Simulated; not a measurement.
# SiO₂: band edges and thermopower

SiO₂ in the tetragonal space group P4₃2₁2, with a = 5.028 Å and c = 7.002 Å. Bands from Quantum ESPRESSO (PBEsol, 10 × 10 × 6 k-points) were interpolated to a fine mesh. Transport follows from them with one relaxation time τ for all states and with bands that stay as they are when carriers are added.

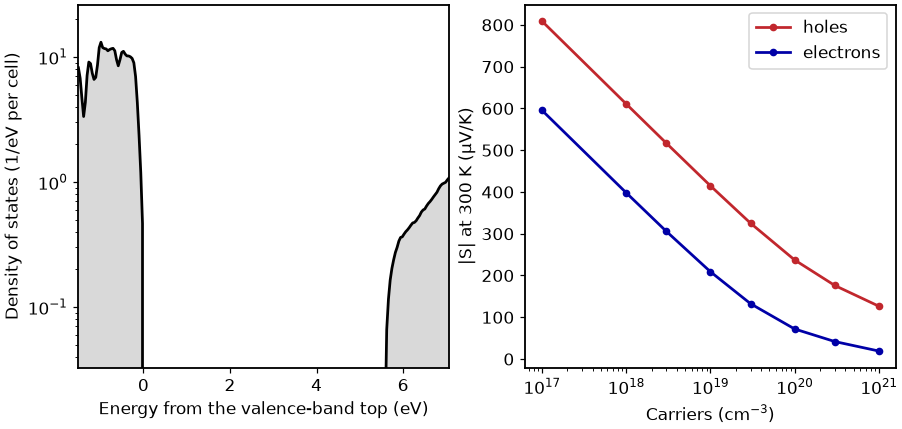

The computed gap is 5.59 eV; gaps from PBEsol are as a rule too small. Within 0.3 eV of the edges of the gap the cell has 1.6 states below and 0.057 above, both spins counted. Where an edge holds more states, the same number of carriers leaves the Fermi level further out of the band, so |S| is larger for holes: 237 against 72 µV/K for electrons at 10²⁰ cm⁻³. A crystal with so wide a gap can hardly be doped like this; the curves show what its bands alone would give. This is not the usual form of SiO₂, which has the space group P3₁21.

Measured cost of this study's runs, whether or not they are used above (Quantum ESPRESSO's pw.x, PBEsol, SiO2, 12 atoms, cutoff 45 Ry), all on 4 MPI ranks of Arm Neoverse V1, shared host:

| run | k-mesh | dense mesh | runs | wall time |
| --- | --- | --- | --- | --- |
| SCF | 4×4×4 | – | 2 | 26 to 51 s each |
| cell relaxation | 4×4×4 | – | 1 | 8.6 min |
| states at fixed density | 10×10×6 | 10×10×6 | 1 | 2.3 min |
| bands at fixed density | – | – | 2 | 2.1 to 2.6 min each |

Each time is that of one step. Some steps read the files of earlier runs, which need not all be listed here.

[This study's Quantum ESPRESSO runs used version 7.5.]
